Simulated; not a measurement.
# Y2Cl3: a trial structure relaxed, part 2 of 3

Where does this trial cell of Y2Cl3 go when cell and atoms are let free?

DFT PBE, scalar-relativistic, plane waves, PAW.

## Step 3: Final relaxation

File input.yaml:

```yaml
crystal:
  lattice:
    - [4.91021626, 0.0, 0.0]
    - [-2.45510813, 4.25237202, 0.0]
    - [0.0, 0.0, 6.02956764]
  atoms:
    - { symbol: "Y", position: [0.66666667, 0.33333333, 0.5] }
    - { symbol: "Y", position: [0.33333333, 0.66666667, 0.0] }
    - { symbol: Cl, position: [0.0, 0.0, 0.74540001] }
    - { symbol: Cl, position: [0.0, 0.0, 0.25459999] }
    - { symbol: Cl, position: [0.66666667, 0.33333333, 0.0] }
basis:
  ecutwfc: 420
kpoints:
  mp_grid: { grid: [12, 12, 6] }
hamiltonian:
  xc: pbe
scf:
  occupations: { method: gaussian, width: 0.1 }
output:
  forces: true
  stress: true
  eigenvalues: true
  write_density: true
  write_potential: true
  elf: true
  volumetric_format: npy
relax:
  adjacent_minimum: "off"
  f_tol: 0.01
  max_steps: 80
  cell: { stress_tol: 0.05 }
```

Command:

```console
dft run input.yaml --threads 1 --pin off --max-ram 2560MiB --backend cpu --events-out ev --progress --plain --runs-dir out
```

What it wrote:

```text
Warning: RAYON_NUM_THREADS=1 ignored (pool sized by the plan → 1); use --threads N
Engine: dft, x86_64-unknown-linux-gnu
Pseudopotentials: kind: paw
Pseudopotential: Y, paw, valence charge 11, recommended cutoff 420 eV (normal), Y.paw
Pseudopotential: Cl, paw, valence charge 7, recommended cutoff 420 eV (normal), Cl.paw
Functional definition: PBE
  parameter kappa = 0.804
  parameter beta = 0.06672455060314922
  exchange = pbe_x(kappa = kappa, mu = beta*pi^2/3)
  correlation = pbe_c(beta = beta)
Crystal: 5 atoms, lattice volume = 125.898 Å³
Basis set: ecut = 420 eV, 2427 PW (Γ), exchange–correlation on 72×72×90 points (8 copies of the dense FFT grid, shifted against one another)
Bands: 27, of which v1, the nominal top of the filled ones, is band 22 counted from 1 (21 counted from 0)
Symmetry: 12 space group operations
Space group: P-6m2 (ITA 187), of the structure as read, at distance tolerance 5.0e-5 Å
k-points: 76 of 864 (time reversal used)
Non-local potential: Y, projectors of the file, l = 0: 3, l = 1: 2, l = 2: 2, l = 3: 1
Non-local potential: Cl, projectors of the file, l = 0: 2, l = 1: 2, l = 2: 2
PAW form: soft (Blöchl's): semilocal exchange-correlation on the pseudo side does not see the compensation charge
PAW one-centre angular grid: Y, 590 points (default); XC on 64 Gauss nodes
PAW one-centre angular grid: Cl, 110 points (default); XC on 64 Gauss nodes
Initial density: superposition of atomic densities (neutral atoms: chi_scale 0, normalization atom), corrected by the library's trained network
Initial wavefunctions: pseudopotential atomic-orbital guess
Functional: x = pbe(κ = 0.804, μ = 0.2195149727645171), c = pbe(β = 0.06672455060314922)
SCF iter   1: F=—  HF=-10941.888848 eV  |F-HF|=—  |Δ(HF+E_count)|=         —  Δρ=5.28e-3  dr2=4.73e-2  ethr=1.77e-3  ⟨swp⟩=5.6  Hψ=7872  notcnv=0
preconditioner: auto → Kerker (q_TF=auto, 2.281 Å⁻¹)  [metal: Δε(μ)=0.002 eV  Ē_g=6.149 eV  σ=0.100 eV  W_gap=0.01  n_scr=22 (ndim 8)  ℏωp=15.2 eV  f_vac=0.000  D(μ)=6.33/eV (n_scr^D=58)]
SCF iter   2: F=—  HF=-10941.885387 eV  |F-HF|=—  |Δ(HF+E_count)|=   3.46e-3  Δρ=3.01e-3  dr2=1.56e-2  ethr=1.10e-4  ⟨swp⟩=1.1  Hψ=2672  notcnv=0  defer=1
SCF iter   3: F=—  HF=-10941.884424 eV  |F-HF|=—  |Δ(HF+E_count)|=   9.64e-4  Δρ=7.05e-4  dr2=2.10e-3  ethr=3.63e-5  ⟨swp⟩=2.0  Hψ=2589  notcnv=0  defer=1
SCF iter   4: F=—  HF=-10941.884211 eV  |F-HF|=—  |Δ(HF+E_count)|=   2.13e-4  Δρ=2.72e-4  dr2=2.31e-4  ethr=4.88e-6  ⟨swp⟩=2.7  Hψ=2708  notcnv=0  defer=1
SCF iter   5: F=—  HF=-10941.884168 eV  |F-HF|=—  |Δ(HF+E_count)|=   4.32e-5  Δρ=7.92e-5  dr2=1.56e-5  ethr=5.38e-7  ⟨swp⟩=2.6  Hψ=3324  notcnv=0  defer=1
SCF iter   6: F=—  HF=-10941.884151 eV  |F-HF|=—  |Δ(HF+E_count)|=   1.69e-5  Δρ=2.23e-5  dr2=7.92e-7  ethr=3.64e-8  ⟨swp⟩=2.0  Hψ=2855  notcnv=0  defer=1
SCF iter   7: F=-10941.884151 eV  HF=-10941.884151 eV  |F-HF|=6.94e-9  |Δ(HF+E_count)|=   3.08e-7  Δρ=5.10e-6  dr2=5.74e-8  ethr=2.33e-10  ⟨swp⟩=10.6  Hψ=14330  notcnv=0
SCF 1 converged in 7 iterations: F = -10941.884151 eV  dr2 = 5.74e-8
relax step   1: F+E_penalty+E_count = -10941.88415136 eV  Δ(F+E_penalty+E_count) = +0.000e0 eV  max|allowed force component| = 1.040e-4 eV/Å  Δτ_max = 0.0000 Å  P = -3.375 GPa  Ω = 125.898 Å³  (7 SCF iters, dr2 threshold 1.00e-7 eV, accepted)
Crystal: 5 atoms, lattice volume = 115.988 Å³
Basis set: ecut = 420 eV, 2235 PW (Γ), exchange–correlation on 72×72×90 points (8 copies of the dense FFT grid, shifted against one another)
Initial density: handed on by an earlier stage of this run
Initial wavefunctions: those handed on with the density
iter 1 solved again at ethr=3.24e-4 eV; its pass at ethr=3.10e-3 eV (dr2=1.39e-1 eV) is discarded
SCF iter   1: F=—  HF=-10942.168641 eV  |F-HF|=—  |Δ(HF+E_count)|=         —  Δρ=7.08e-3  dr2=1.40e-1  ethr=3.24e-4  ⟨swp⟩=1.1  Hψ=12952  notcnv=0
preconditioner: auto → Kerker (q_TF=auto, 2.312 Å⁻¹)  [metal: Δε(μ)=0.009 eV  Ē_g=6.423 eV  σ=0.100 eV  W_gap=0.05  n_scr=22 (ndim 8)  ℏωp=15.8 eV  f_vac=0.000  D(μ)=5.01/eV (n_scr^D=40)]
SCF iter   2: F=—  HF=-10942.138271 eV  |F-HF|=—  |Δ(HF+E_count)|=   3.04e-2  Δρ=3.72e-3  dr2=3.78e-2  ethr=3.24e-4  ⟨swp⟩=2.0  Hψ=2255  notcnv=0
SCF iter   3: F=—  HF=-10942.125878 eV  |F-HF|=—  |Δ(HF+E_count)|=   1.24e-2  Δρ=1.24e-3  dr2=4.56e-3  ethr=8.79e-5  ⟨swp⟩=2.4  Hψ=2828  notcnv=0
SCF iter   4: F=—  HF=-10942.124668 eV  |F-HF|=—  |Δ(HF+E_count)|=   1.21e-3  Δρ=3.78e-4  dr2=4.70e-4  ethr=1.06e-5  ⟨swp⟩=2.8  Hψ=3991  notcnv=0
SCF iter   5: F=—  HF=-10942.124588 eV  |F-HF|=—  |Δ(HF+E_count)|=   7.98e-5  Δρ=1.05e-4  dr2=3.68e-5  ethr=1.09e-6  ⟨swp⟩=2.3  Hψ=2514  notcnv=0  defer=1
SCF iter   6: F=—  HF=-10942.124579 eV  |F-HF|=—  |Δ(HF+E_count)|=   9.36e-6  Δρ=3.52e-5  dr2=2.41e-6  ethr=8.57e-8  ⟨swp⟩=2.9  Hψ=3291  notcnv=0  defer=1
SCF iter   7: F=-10942.124579 eV  HF=-10942.124579 eV  |F-HF|=2.04e-8  |Δ(HF+E_count)|=   5.62e-8  Δρ=7.38e-6  dr2=6.74e-8  ethr=1.16e-9  ⟨swp⟩=11.9  Hψ=14695  notcnv=0
SCF 2 converged in 7 iterations: F = -10942.124579 eV  dr2 = 6.74e-8
relax step   2: F+E_penalty+E_count = -10942.12457910 eV  Δ(F+E_penalty+E_count) = -2.404e-1 eV  max|allowed force component| = 1.086e-1 eV/Å  Δτ_max = 0.0099 Å  P = +0.437 GPa  Ω = 115.988 Å³  energy of the carried Pulay correction = +1.232e-4 eV  (7 SCF iters, dr2 threshold 5.00e-7 eV, accepted)
Crystal: 5 atoms, lattice volume = 116.888 Å³
Basis set: ecut = 420 eV, 2247 PW (Γ), exchange–correlation on 72×72×90 points (8 copies of the dense FFT grid, shifted against one another)
iter 1 solved again at ethr=1.36e-5 eV; its pass at ethr=3.10e-3 eV (dr2=5.85e-3 eV) is discarded
SCF iter   1: F=—  HF=-10942.139277 eV  |F-HF|=—  |Δ(HF+E_count)|=         —  Δρ=1.35e-3  dr2=6.33e-3  ethr=1.36e-5  ⟨swp⟩=2.2  Hψ=11965  notcnv=0
preconditioner: auto → Kerker (q_TF=auto, 2.309 Å⁻¹)  [metal: Δε(μ)=0.002 eV  Ē_g=6.640 eV  σ=0.100 eV  W_gap=0.01  n_scr=22 (ndim 8)  ℏωp=15.7 eV  f_vac=0.000  D(μ)=4.84/eV (n_scr^D=40)]
SCF iter   2: F=—  HF=-10942.138494 eV  |F-HF|=—  |Δ(HF+E_count)|=   7.83e-4  Δρ=6.80e-4  dr2=1.40e-3  ethr=1.36e-5  ⟨swp⟩=1.9  Hψ=2161  notcnv=0
SCF iter   3: F=—  HF=-10942.138265 eV  |F-HF|=—  |Δ(HF+E_count)|=   2.29e-4  Δρ=1.95e-4  dr2=1.28e-4  ethr=3.25e-6  ⟨swp⟩=2.2  Hψ=2731  notcnv=0
SCF iter   4: F=—  HF=-10942.138240 eV  |F-HF|=—  |Δ(HF+E_count)|=   2.43e-5  Δρ=5.24e-5  dr2=7.37e-6  ethr=2.97e-7  ⟨swp⟩=2.1  Hψ=2765  notcnv=0
SCF iter   5: F=—  HF=-10942.138240 eV  |F-HF|=—  |Δ(HF+E_count)|=   8.68e-7  Δρ=1.60e-5  dr2=7.64e-7  ethr=1.71e-8  ⟨swp⟩=2.3  Hψ=3133  notcnv=0
SCF iter   6: F=-10942.138240 eV  HF=-10942.138240 eV  |F-HF|=2.26e-9  |Δ(HF+E_count)|=   3.25e-8  Δρ=4.03e-6  dr2=2.97e-8  ethr=1.16e-9  ⟨swp⟩=10.1  Hψ=14322  notcnv=0
SCF 3 converged in 6 iterations: F = -10942.138240 eV  dr2 = 2.97e-8
relax step   3: F+E_penalty+E_count = -10942.13823957 eV  Δ(F+E_penalty+E_count) = -1.366e-2 eV  max|allowed force component| = 2.911e-2 eV/Å  Δτ_max = 0.0221 Å  P = +0.199 GPa  Ω = 116.888 Å³  energy of the carried Pulay correction = +1.127e-4 eV  (6 SCF iters, dr2 threshold 5.00e-7 eV, accepted)
Crystal: 5 atoms, lattice volume = 117.598 Å³
Basis set: ecut = 420 eV, 2307 PW (Γ), exchange–correlation on 72×72×90 points (8 copies of the dense FFT grid, shifted against one another)
iter 1 solved again at ethr=8.80e-7 eV; its pass at ethr=3.10e-3 eV (dr2=3.78e-4 eV) is discarded
SCF iter   1: F=—  HF=-10942.139361 eV  |F-HF|=—  |Δ(HF+E_count)|=         —  Δρ=4.45e-4  dr2=3.95e-4  ethr=8.80e-7  ⟨swp⟩=2.4  Hψ=12590  notcnv=0
preconditioner: auto → Kerker (q_TF=auto, 2.307 Å⁻¹)  [metal: Δε(μ)=0.004 eV  Ē_g=6.622 eV  σ=0.100 eV  W_gap=0.02  n_scr=22 (ndim 8)  ℏωp=15.7 eV  f_vac=0.000  D(μ)=4.79/eV (n_scr^D=40)]
SCF iter   2: F=—  HF=-10942.139281 eV  |F-HF|=—  |Δ(HF+E_count)|=   8.03e-5  Δρ=2.54e-4  dr2=1.38e-4  ethr=8.80e-7  ⟨swp⟩=1.9  Hψ=2518  notcnv=0
SCF iter   3: F=—  HF=-10942.139239 eV  |F-HF|=—  |Δ(HF+E_count)|=   4.17e-5  Δρ=6.08e-5  dr2=8.21e-6  ethr=3.20e-7  ⟨swp⟩=2.0  Hψ=2872  notcnv=0
SCF iter   4: F=—  HF=-10942.139238 eV  |F-HF|=—  |Δ(HF+E_count)|=   1.43e-6  Δρ=1.67e-5  dr2=5.16e-7  ethr=1.91e-8  ⟨swp⟩=3.0  Hψ=3639  notcnv=0
SCF iter   5: F=-10942.139238 eV  HF=-10942.139238 eV  |F-HF|=1.18e-8  |Δ(HF+E_count)|=   4.26e-8  Δρ=4.44e-6  dr2=4.13e-8  ethr=1.16e-9  ⟨swp⟩=9.2  Hψ=14035  notcnv=0
SCF 4 converged in 5 iterations: F = -10942.139238 eV  dr2 = 4.13e-8
relax step   4: F+E_penalty+E_count = -10942.13923782 eV  Δ(F+E_penalty+E_count) = -9.983e-4 eV  max|allowed force component| = 3.099e-2 eV/Å  Δτ_max = 0.0046 Å  P = -0.023 GPa  Ω = 117.598 Å³  energy of the carried Pulay correction = +1.041e-4 eV  (5 SCF iters, dr2 threshold 5.00e-7 eV, accepted)
Crystal: 5 atoms, lattice volume = 117.536 Å³
iter 1 solved again at ethr=1.48e-7 eV; its pass at ethr=3.10e-3 eV (dr2=6.34e-5 eV) is discarded
SCF iter   1: F=—  HF=-10942.139382 eV  |F-HF|=—  |Δ(HF+E_count)|=         —  Δρ=1.47e-4  dr2=6.21e-5  ethr=1.48e-7  ⟨swp⟩=2.1  Hψ=10770  notcnv=0
preconditioner: auto → Kerker (q_TF=auto, 2.307 Å⁻¹)  [metal: Δε(μ)=0.003 eV  Ē_g=6.613 eV  σ=0.100 eV  W_gap=0.02  n_scr=22 (ndim 8)  ℏωp=15.7 eV  f_vac=0.000  D(μ)=4.79/eV (n_scr^D=40)]
SCF iter   2: F=—  HF=-10942.139376 eV  |F-HF|=—  |Δ(HF+E_count)|=   6.20e-6  Δρ=7.24e-5  dr2=1.53e-5  ethr=1.44e-7  ⟨swp⟩=2.2  Hψ=2423  notcnv=0
SCF iter   3: F=—  HF=-10942.139370 eV  |F-HF|=—  |Δ(HF+E_count)|=   5.90e-6  Δρ=2.14e-5  dr2=1.86e-6  ethr=3.56e-8  ⟨swp⟩=2.1  Hψ=2627  notcnv=0
SCF iter   4: F=—  HF=-10942.139370 eV  |F-HF|=—  |Δ(HF+E_count)|=   3.57e-7  Δρ=6.97e-6  dr2=1.13e-7  ethr=4.33e-9  ⟨swp⟩=2.0  Hψ=2641  notcnv=0
SCF iter   5: F=-10942.139370 eV  HF=-10942.139370 eV  |F-HF|=4.86e-9  |Δ(HF+E_count)|=   1.73e-8  Δρ=2.40e-6  dr2=1.21e-8  ethr=1.40e-10  ⟨swp⟩=8.1  Hψ=12141  notcnv=0
SCF 5 converged in 5 iterations: F = -10942.139370 eV  dr2 = 1.21e-8
relax step   5: F+E_penalty+E_count = -10942.13936976 eV  Δ(F+E_penalty+E_count) = -1.319e-4 eV  max|allowed force component| = 2.226e-4 eV/Å  Δτ_max = 0.0036 Å  P = -0.008 GPa  Ω = 117.536 Å³  energy of the carried Pulay correction = +1.048e-4 eV  (5 SCF iters, dr2 threshold 6.00e-8 eV, accepted)
Basis set: ecut = 420 eV, 2307 PW (Γ), exchange–correlation on 64×64×90 points (8 copies of the dense FFT grid, shifted against one another)
Initial wavefunctions: pseudopotential atomic-orbital guess (no wavefunctions were taken with the density)
iter 1 solved again at ethr=2.26e-7 eV; its pass at ethr=3.10e-3 eV (dr2=9.73e-5 eV) is discarded
SCF iter   1: F=—  HF=-10942.139271 eV  |F-HF|=—  |Δ(HF+E_count)|=         —  Δρ=2.93e-5  dr2=9.32e-8  ethr=2.26e-7  ⟨swp⟩=3.2  Hψ=13912  notcnv=0
preconditioner: auto → Kerker (q_TF=auto, 2.307 Å⁻¹)  [metal: Δε(μ)=0.011 eV  Ē_g=6.620 eV  σ=0.100 eV  W_gap=0.06  n_scr=22 (ndim 8)  ℏωp=15.7 eV  f_vac=0.000  D(μ)=4.79/eV (n_scr^D=40)]
SCF iter   2: F=—  HF=-10942.139284 eV  |F-HF|=—  |Δ(HF+E_count)|=   1.28e-5  Δρ=1.54e-5  dr2=2.98e-8  ethr=2.17e-10  ⟨swp⟩=2.0  Hψ=3737  notcnv=0
SCF iter   3: F=—  HF=-10942.139284 eV  |F-HF|=—  |Δ(HF+E_count)|=   3.44e-7  Δρ=1.05e-6  dr2=1.22e-9  ethr=6.92e-11  ⟨swp⟩=2.0  Hψ=3511  notcnv=0
SCF iter   4: F=—  HF=-10942.139284 eV  |F-HF|=—  |Δ(HF+E_count)|=  5.82e-10  Δρ=4.29e-7  dr2=4.38e-10  ethr=2.85e-12  ⟨swp⟩=2.5  Hψ=3001  notcnv=0
SCF iter   5: F=-10942.139284 eV  HF=-10942.139284 eV  |F-HF|=2.00e-11  |Δ(HF+E_count)|=  6.00e-11  Δρ=1.33e-7  dr2=4.32e-11  ethr=1.00e-12  ⟨swp⟩=4.2  Hψ=10078  notcnv=0
SCF 6 converged in 5 iterations: F = -10942.139284 eV  dr2 = 4.32e-11
relax step   6: F+E_penalty+E_count = -10942.13928400 eV  Δ(F+E_penalty+E_count) = +8.576e-5 eV  max|allowed force component| = 2.243e-4 eV/Å  Δτ_max = 0.0000 Å  P = -0.008 GPa  Ω = 117.536 Å³  stress off target by 9.58e-3 GPa  SCF on the basis re-selected at this cell (its energy is not comparable with the rows above)  (5 SCF iters)
basis re-selected at this cell: Δ(F+E_penalty+E_count) = +8.576e-5 eV, ΔP = +0.001 GPa vs the last step (what re-selecting the basis moved, of the pressure what is left beyond the Pulay correction that the steps carried, after the strain that the cell walked since its last selection, with what the two solves' SCF thresholds leave and, on support functions, any second-order correction that the steps lacked; it is no measure of the basis error at this ecutwfc). The dense FFT grid was sized anew with the basis: this SCF ran on 32×32×45 points, the steps before it on 36×36×45, so part of this shift can come from that change (see relax.cell in the input reference). This SCF's stress stands 9.58e-3 GPa from its target on what of the cell is left free (relax.cell.stress_tol is 5.00e-2 GPa) and its largest allowed force component is 2.24e-4 eV/Å (relax.f_tol is 1.00e-2 eV/Å): within both
SCF converged after 5 iterations
Free energy (F): -10942.139284 eV
Harris-Foulkes:  -10942.139284 eV  (|F-HF|=2.00e-11)
Internal energy: -10942.115321 eV  (E = F + TS)
E sigma→0 (E₀):  -10942.127303 eV
Entropy (-TS):   -0.023963 eV (-4.793 meV/atom)
Fermi energy:    10.379352 eV
--- Per-component energies (eV) ---
  E_band       = -253.765174
  E_kinetic    = 1096.039840
  E_local      = -1810.939348  (includes V_loc(G=0)·N_el)
  E_nonlocal   = 185.150165
  E_hartree    = 569.225974
  E_xc         = -669.310801
  E_vxc        = -766.163964  (∫ρ·V_xc dr)
  E_paw        = -7628.138366  (= ΣΔE_a)
  E_vpaw       = -96.303988  (= ΣTr[D̂ρ^β])
  E_aug_tail   = 0.000279  (compensation charges beyond the density's cutoff)
  E_ewald      = -2684.143064
  E_smearing   = -0.023963  (= −TS)
  E_closure    = 0.000000  (closes the sum)
  Σ components = -10942.139284   (vs F -10942.139284, Δ=0.00e0)
--- Forces (eV/Å), atoms counted from 1 ---
  atom   1  Y     -0.00000000     0.00000000     0.00000000
  atom   2  Y     -0.00000000    -0.00000000     0.00000000
  atom   3  Cl     0.00000000     0.00000000     0.00022430
  atom   4  Cl     0.00000000     0.00000000    -0.00022430
  atom   5  Cl     0.00000000     0.00000000     0.00000000
  max |Σ_I F_I| component: 5.55e-17 eV/Å
--- Stress (GPa, compression-positive) ---
       -0.009576       0.000000       0.000000
       -0.000000      -0.009576       0.000000
        0.000000       0.000000      -0.003662
  P = ⅓ Tr σ = -0.0076 GPa (-0.076 kbar)
--- Band table (eV; the first three rows and the last of 76) ---
  k-point 0: bands = ["-34.2978", "-34.1661", "-14.4023", "-14.2944", "-14.2944", "-14.1589", "-14.1589", "-13.9417", "-8.8239", "-7.2241", "-6.8911", "2.2775", "2.2775", "2.8539", "3.3854", "4.5233", "4.5233", "4.5982", "4.5982", "6.4250", "8.7614", "9.8096", "9.8096", "10.5913", "11.3753", "11.3753", "12.5630"]
  k-point 1: bands = ["-34.2977", "-34.1662", "-14.4017", "-14.2941", "-14.2941", "-14.1593", "-14.1593", "-13.9449", "-8.7988", "-7.2570", "-6.8834", "2.2792", "2.2792", "2.9573", "3.3660", "4.3313", "4.3313", "4.7944", "4.7944", "6.0876", "8.9833", "9.9176", "9.9176", "10.7934", "11.4384", "11.4384", "12.3913"]
  k-point 2: bands = ["-34.2976", "-34.1663", "-14.4006", "-14.2933", "-14.2933", "-14.1600", "-14.1600", "-13.9513", "-8.7455", "-7.3250", "-6.8685", "2.2827", "2.2827", "2.9649", "3.6809", "4.1693", "4.1693", "4.9641", "4.9641", "5.3184", "9.5430", "10.2328", "10.2328", "10.8937", "11.5244", "11.5244", "11.6748"]
  k-point 75: bands = ["-34.2962", "-34.1636", "-14.4839", "-14.3428", "-14.3222", "-14.1986", "-14.1867", "-13.9314", "-8.1884", "-7.2758", "-7.1644", "1.8523", "2.0109", "3.0269", "3.9759", "4.1364", "4.4217", "5.0125", "5.0254", "5.0417", "10.0950", "10.8244", "11.0431", "11.2910", "11.7222", "11.7593", "12.0810"]
--- Relaxed structure (5 steps of the walk, 5 accepted, 1 SCFs on fresh bases) ---
  F+E_penalty+E_count = -10942.13928400 eV   max|allowed force component| = 2.243e-4 eV/Å   (the final SCF, on the basis selected at the relaxed cell)
  cell:  # Å, volume = 117.5363 Å³
    - [4.645228862760764, 0.0, 0.0]
    - [-2.322614431380382, 4.022886201543519, 0.0]
    - [0.0, 0.0, 6.289659580739135]
  atoms:
    - { symbol: Y, position: [0.6666666666666667, 0.33333333333333337, 0.5] }
    - { symbol: Y, position: [0.3333333333333333, 0.6666666666666666, 0.0] }
    - { symbol: Cl, position: [1.776356830714854e-17, -3.7007434119706026e-17, 0.7402530553570151] }
    - { symbol: Cl, position: [1.776356830714854e-17, -3.7007434119706026e-17, 0.25974694464298503] }
    - { symbol: Cl, position: [0.6666666666666667, 0.33333333333333337, 0.0] }
```

Wall time 97 s (1 thread of Intel Xeon Platinum 8488C (Sapphire Rapids), shared host); peak memory 0.58 GiB.

Step by step:

| step | energy from step 1 (eV/cell) | largest force component (eV/Å) | pressure (GPa) | volume (Å³) |
| --- | --- | --- | --- | --- |
| 1 | 0.0000 | 0.0001 | -3.37 | 125.90 |
| 2 | -0.2404 | 0.1086 | 0.44 | 115.99 |
| 3 | -0.2541 | 0.0291 | 0.20 | 116.89 |
| 4 | -0.2551 | 0.0310 | -0.02 | 117.60 |
| 5 | -0.2552 | 0.0002 | -0.01 | 117.54 |
| 6 | -0.2551 | 0.0002 | -0.01 | 117.54 |

Step 1 is the start. Step 6 repeats the geometry before it on a plane-wave basis chosen anew for that cell, so its energy need not be comparable with the rows above.

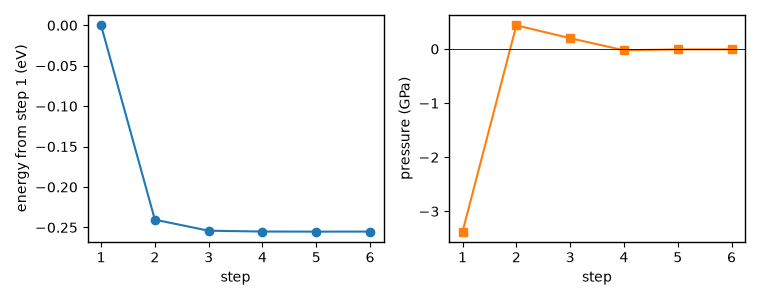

Energy and pressure along the relaxation.

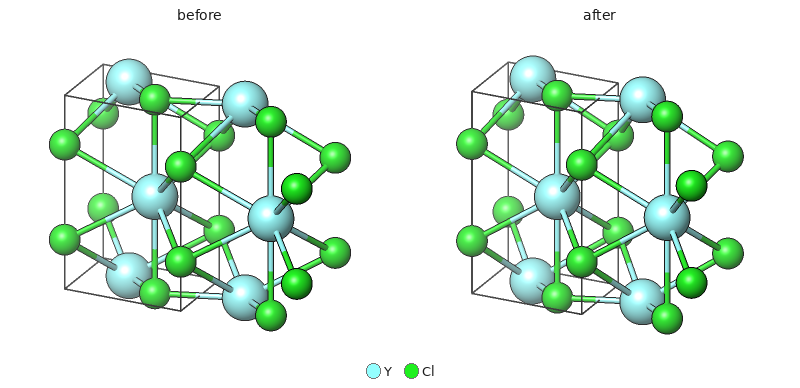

Before and after, at one scale.

|  | before | after | change |
| --- | --- | --- | --- |
| a (Å) | 4.910 | 4.645 | -5.4 % |
| b (Å) | 4.910 | 4.645 | -5.4 % |
| c (Å) | 6.030 | 6.290 | +4.3 % |
| volume (Å³/atom) | 25.18 | 23.51 | -6.6 % |
| shortest distance (Å) | 2.835 | 2.682 | -5.4 % |
| space group (0.01 Å) | P-6m2 | P-6m2 | same |

The run keeps the 12 symmetry operations of the start, so it could not have lowered the symmetry.

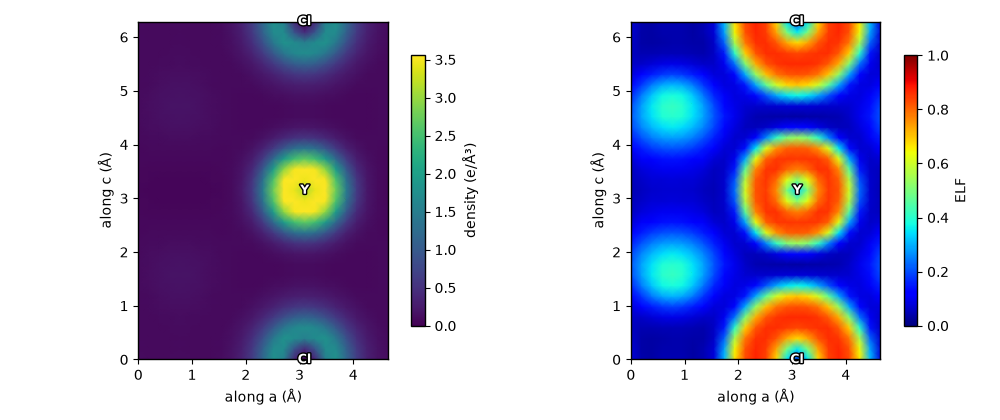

Density (left) and ELF (right) in a lattice plane of the grid's cell (edges 4.65 and 6.29 Å, at 0.333 of the third edge), which holds Y and Cl. Only atoms in the plane are labelled. Both are smooth fields of the valence electrons: close to the nuclei they are not physical.

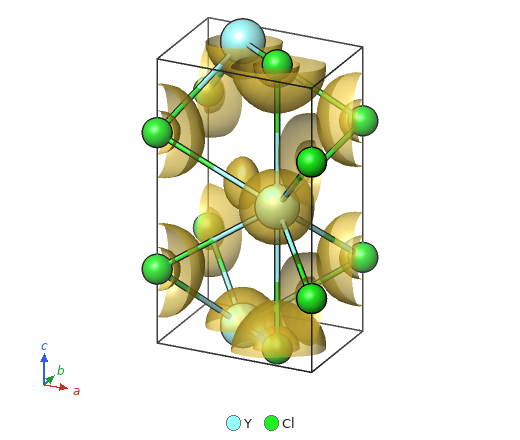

Surface of ELF = 0.79, drawn in one cell.

Maxima of ELF outside the ion cores: 0.89 in the shell around Cl, 0.7 Å from Cl; 0.85 between the atoms, 2.7 Å from Y.

(Continued in part 3 of 3.)
